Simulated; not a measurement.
# C₃H₃Cl: a spread of methods and bases, part 2 of 2

Gaussian basis; the settings change from run to run.

### Step 8. wB97M-V/6-31++G**

Options: multiplicity 3, atoms shaken by 0.15 Å, relativity set to none, the search for lower states set to off.

in.yaml

```yaml
crystal:
  periodic: [false, false, false]
  atoms:
    - {symbol: Cl, position_ang: [-2.156245, -0.238464, -0.476640]}
    - {symbol: C, position_ang: [-0.698128, 0.115988, -0.543710]}
    - {symbol: C, position_ang: [0.308536, 0.422834, 0.693927]}
    - {symbol: C, position_ang: [0.587399, -0.712320, 0.046899]}
    - {symbol: H, position_ang: [-0.104282, 0.425239, -1.511918]}
    - {symbol: H, position_ang: [0.233862, 1.151770, 1.595661]}
    - {symbol: H, position_ang: [1.283992, -1.390964, 0.492537]}
basis:
  gaussian: {orbitals: "6-31++G**"}
magnetization: {spin_polarized: true, initial_magnetization: 2}
hamiltonian: {xc: {name: wB97M-V}, pseudopotentials: {relativity: none}}
scf: {lower_state_search: off}
output: {forces: true}
```

Run with:

```sh
> dft run in.yaml --threads 2 --pin off --events-out ev --progress --plain --max-ram 4352MiB
```

The log of the run:

```text
Functional definition: wB97M-V
  name "wB97M-V"
  cite "Mardirossian & Head-Gordon, J. Chem. Phys. 144, 214110 (2016) doi:10.1063/1.4952647"
  cite "Becke, J. Chem. Phys. 107, 8554 (1997) doi:10.1063/1.475007"
  cite "Vydrov & Van Voorhis, J. Chem. Phys. 133, 244103 (2010) doi:10.1063/1.3521275"
  # Of w^i u^j: cxij and so on, Table III.
  parameter omega = 0.3/bohr
  parameter cx = 0.15
  parameter cx01 = 1.007
  parameter cx10 = 0.259
  parameter css00 = 0.443
  parameter css04 = -1.437
  parameter css10 = -4.535
  parameter css20 = -3.390
  parameter css43 = 4.278
  parameter cos00 = 1.000
  parameter cos10 = 1.358
  parameter cos20 = 2.924
  parameter cos21 = -8.812
  parameter cos60 = -1.390
  parameter cos61 = 9.142
  parameter b = 6.0
  parameter c = 0.01
  gx(w, u) = 1 - cx + cx01*u + cx10*w
  gss(w, u) = css00 + css04*u^4 + css10*w + css20*w^2 + css43*w^4*u^3
  gos(w, u) = cos00 + cos10*w + (cos20 + cos21*u)*w^2 + (cos60 + cos61*u)*w^6
  exchange = spin_sum(e_x_unif_sr(omega)*gx(b97_w, b97_u_x)) + cx*exact_x_sr(omega) + exact_x_lr(omega)
  correlation = spin_sum(e_c_pw_mod_same_spin*gss(b97_w, b97_u_same))
      + integral(e_c_pw_mod_opposite_spin*gos(b97_w_opposite, b97_u_opposite)) + vv10(b, c)
these checks for a lower state are left out or cut short: stability, starts, cluster_reference, orbital_swaps, neighbouring_geometries, increment
876 factors; integrals over basis functions are off by at most 9.0e-4 eV
238 factors; integrals over basis functions are off by at most 2.6e-5 eV
mean field evaluation 1: about -15662.1050 eV, gradient 3.8e1 eV
mean field evaluation 2: about -15650.7589 eV, gradient 5.2e1 eV
mean field evaluation 4: about -15670.1237 eV, gradient 2.3e0 eV
mean field evaluation 8: about -15670.5281 eV, gradient 1.1e0 eV
mean field evaluation 16: about -15670.9351 eV, gradient 6.0e-2 eV
mean field evaluation 32: about -15670.9355 eV, gradient 2.3e-5 eV
mean field -15670.93545111 eV, -575.8962556869 hartree, gradient 4.7e-6 eV, S^2 2.009685; 0 other end points of the search recorded, 0 dependent functions left out
the calculation of the forces begins
reference -15670.93552266 eV, -575.8962583161 hartree; 20, 18 occupied and 78, 80 virtual orbitals, 876 factors
Total energy: -15670.93552266 eV, -575.8962583161 hartree
Atom 0 at    -2.156245    -0.238464    -0.476640 Å, force    -9.897279    -2.176164     0.152352 eV/Å
Atom 1 at    -0.698128     0.115988    -0.543710 Å, force    14.496737     1.586129     1.395648 eV/Å
Atom 2 at     0.308536     0.422834     0.693927 Å, force    -4.134176     9.234329     1.768692 eV/Å
Atom 3 at     0.587399    -0.712320     0.046899 Å, force     1.259696    -4.325496    -2.292399 eV/Å
Atom 4 at    -0.104282     0.425239    -1.511918 Å, force    -1.552064    -0.296493     1.375050 eV/Å
Atom 5 at     0.233862     1.151770     1.595661 Å, force     0.027815    -2.178584    -1.567064 eV/Å
Atom 6 at     1.283992    -1.390964     0.492537 Å, force    -0.200729    -1.843721    -0.832280 eV/Å
Dipole moment:     0.054127     0.047223     0.060825 e Å
Checks for a lower state left out: stability, starts, cluster_reference, orbital_swaps, neighbouring_geometries, increment
```

Wall time 11 s (2 threads of Arm Neoverse V1, shared host).

Largest force 14.650 eV/Å, dipole 0.45 D, ⟨S²⟩ 2.010.

### Step 9. r2SCAN0/def2-TZVP

This run has charge +1, multiplicity 2, restricted open-shell orbitals, coordinates scaled by 0.96.

in.yaml

```yaml
crystal:
  periodic: [false, false, false]
  atoms:
    - {symbol: Cl, position_ang: [-1.953402, -0.483119, -0.514469]}
    - {symbol: C, position_ang: [-0.324075, 0.089967, -0.548706]}
    - {symbol: C, position_ang: [0.285431, 0.534261, 0.637407]}
    - {symbol: C, position_ang: [0.663803, -0.568424, 0.203961]}
    - {symbol: H, position_ang: [-0.155504, 0.515601, -1.484397]}
    - {symbol: H, position_ang: [0.308678, 1.271633, 1.361386]}
    - {symbol: H, position_ang: [1.233822, -1.425200, 0.300946]}
basis:
  gaussian: {orbitals: def2-TZVP}
total_charge: 1
magnetization: {spin_polarized: false, initial_magnetization: 1}
hamiltonian: {xc: {name: r2SCAN0}}
output: {forces: true}
```

The command is unchanged.

The log of the run, shortened:

```text
Functional definition: r2SCAN0
  name "r2SCAN0"
  cite "Bursch, Neugebauer, Ehlert & Grimme, J. Chem. Phys. 156, 134105 (2022) doi:10.1063/5.0086040"
  cite "Furness, Kaplan, Ning, Perdew & Sun, J. Phys. Chem. Lett. 11, 8208 (2020) doi:10.1021/acs.jpclett.0c02405"
  cite "Furness, Kaplan, Ning, Perdew & Sun, J. Phys. Chem. Lett. 11, 9248 (2020) doi:10.1021/acs.jpclett.0c03077"
  parent r2scan
[...]
940 factors; their error is unknown
[...]
mean field -15667.62564254 eV, -575.7746224651 hartree, gradient 5.9e-6 eV, S^2 0.750000; 5 other end points of the search recorded, 0 dependent functions left out
[...]
reference -15667.62565093 eV, -575.7746227735 hartree; 19, 18 occupied and 129, 130 virtual orbitals, 940 factors
Total energy: -15667.62565093 eV, -575.7746227735 hartree
Atom 0 at    -1.953402    -0.483119    -0.514469 Å, force    -0.454801    -0.180092     0.052690 eV/Å
Atom 1 at    -0.324075     0.089967    -0.548706 Å, force    -3.576674     0.230034    -3.704666 eV/Å
Atom 2 at     0.285431     0.534261     0.637407 Å, force     1.404883     0.289877     2.574144 eV/Å
Atom 3 at     0.663803    -0.568424     0.203961 Å, force     1.847065    -1.000115     2.065993 eV/Å
Atom 4 at    -0.155504     0.515601    -1.484397 Å, force     0.099156     0.650811    -1.559735 eV/Å
Atom 5 at     0.308678     1.271633     1.361386 Å, force    -0.217081     1.634316     0.924699 eV/Å
Atom 6 at     1.233822    -1.425200     0.300946 Å, force     0.897452    -1.624831    -0.353126 eV/Å
Dipole moment:     0.352325     0.078869     0.107318 e Å
```

Wall time 22 s (2 threads of Arm Neoverse V1, shared host); peak memory 0.52 GiB.

Largest force 5.155 eV/Å.

### Step 10. B3LYP5/def2-SVPD

Set apart from the defaults: density fitting with def2-universal-jkfit, high accuracy.

in.yaml

```yaml
crystal:
  periodic: [false, false, false]
  atoms:
    - {symbol: Cl, position_ang: [-2.034794, -0.503249, -0.535906]}
    - {symbol: C, position_ang: [-0.337578, 0.093716, -0.571569]}
    - {symbol: C, position_ang: [0.297324, 0.556522, 0.663966]}
    - {symbol: C, position_ang: [0.691462, -0.592108, 0.212459]}
    - {symbol: H, position_ang: [-0.161984, 0.537085, -1.546247]}
    - {symbol: H, position_ang: [0.321540, 1.324618, 1.418111]}
    - {symbol: H, position_ang: [1.285231, -1.484584, 0.313485]}
basis:
  gaussian: {orbitals: def2-SVPD, fitting: {mean_field: def2-universal-jkfit}}
hamiltonian: {xc: {name: B3LYP5}}
accuracy: high
output: {forces: true}
```

Launched as before.

The log of the run, shortened:

```text
Functional definition: B3LYP5
  name "B3LYP5"
  cite "Stephens, Devlin, Chabalowski & Frisch, J. Phys. Chem. 98, 11623 (1994) doi:10.1021/j100096a001"
  cite "Becke, Phys. Rev. A 38, 3098 (1988) doi:10.1103/PhysRevA.38.3098"
  cite "Lee, Yang & Parr, Phys. Rev. B 37, 785 (1988) doi:10.1103/PhysRevB.37.785"
  cite "Vosko, Wilk & Nusair, Can. J. Phys. 58, 1200 (1980) doi:10.1139/p80-159"
[...]
407 factors; integrals over basis functions are off by at most 2.2e-1 eV
[...]
mean field -15670.60448496 eV, -575.8840929050 hartree, gradient 8.0e-8 eV, S^2 0.000000; 0 other end points of the search recorded, 0 dependent functions left out
[...]
reference -15670.60452208 eV, -575.8840942693 hartree; 19, 19 occupied and 92, 92 virtual orbitals, 407 factors
Total energy: -15670.60452208 eV, -575.8840942693 hartree
Atom 0 at    -2.034794    -0.503249    -0.535906 Å, force    -0.627225    -0.204438    -0.025541 eV/Å
Atom 1 at    -0.337578     0.093716    -0.571569 Å, force     0.157613     0.094628    -0.107544 eV/Å
Atom 2 at     0.297324     0.556522     0.663966 Å, force    -0.059514     0.502522     0.287325 eV/Å
Atom 3 at     0.691462    -0.592108     0.212459 Å, force     0.282328    -0.496187    -0.108640 eV/Å
Atom 4 at    -0.161984     0.537085    -1.546247 Å, force     0.048059     0.139456    -0.312334 eV/Å
Atom 5 at     0.321540     1.324618     1.418111 Å, force     0.012715     0.233385     0.231858 eV/Å
Atom 6 at     1.285231    -1.484584     0.313485 Å, force     0.186024    -0.269367     0.034876 eV/Å
Dipole moment:     0.540982     0.127599     0.147669 e Å
```

Wall time 3 s (2 threads of Arm Neoverse V1, shared host).

Largest force 0.660 eV/Å, dipole 2.76 D.

### Step 11. All runs side by side

```csv
level,charge,multiplicity,geometry,functions,energy (eV),time
PBE/aug-cc-pVTZ,-1,2,relaxed,257,-15672.061,80 s
SVWN5/6-31G,1,2,relaxed,46,-15597.990,1.9 s
PBE0-DH/def2-TZVPP,0,1,relaxed,177,-15673.165,10 s
wB97/ANO-RCC-VTZP,0,1,relaxed,166,-15721.290,15 s
revPBE0/def2-mTZVP,0,1,relaxed,88,-15677.730,1 s
RPA/6-31++G**,0,1,scaled,98,-15647.768,1.1 s
wB97M-V/6-31++G**,0,3,shaken,98,-15670.936,11 s
r2SCAN0/def2-TZVP,1,2,scaled,148,-15667.626,22 s
B3LYP5/def2-SVPD,0,1,relaxed,111,-15670.605,3 s
```

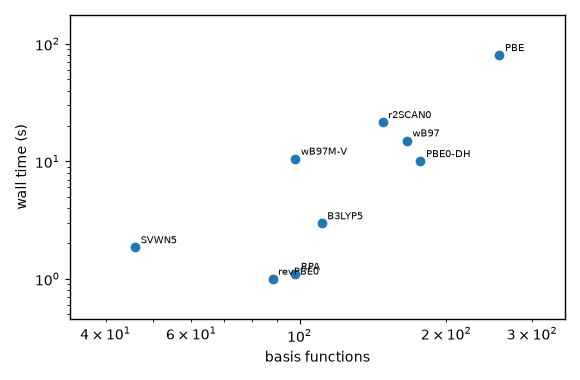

Wall time against the number of basis functions (shared host).

### Step 12. Summary of results

The summary covers parts 1 to 2.

| quantity | value |
| --- | --- |
| runs | 9 |
| quickest | revPBE0/def2-mTZVP, 1 s |
| slowest | PBE/aug-cc-pVTZ, 80 s |
| spread of total energies, same state and geometry | 50.7 eV |
| dipole, same state and geometry | 2.69 to 2.79 D |

**Reading.** PBE/aug-cc-pVTZ took 80 times as long as revPBE0/def2-mTZVP. The jobs differ in tasks and options as well as level. Total energies at one charge and spin differ by 51 eV between levels, so only differences within one level mean anything. Some of these runs are scalar-relativistic and others not, which shifts the totals of all-electron atoms past neon by eV; core potentials, where a basis has them, take the core out of the total altogether. At the PBE0-D4/def2-TZVP geometry and in the same state, runs without warnings or point charges leave forces up to 0.66 eV/Å (B3LYP5/def2-SVPD). At that geometry and state the dipole changes by 4 % between the lowest and highest value.
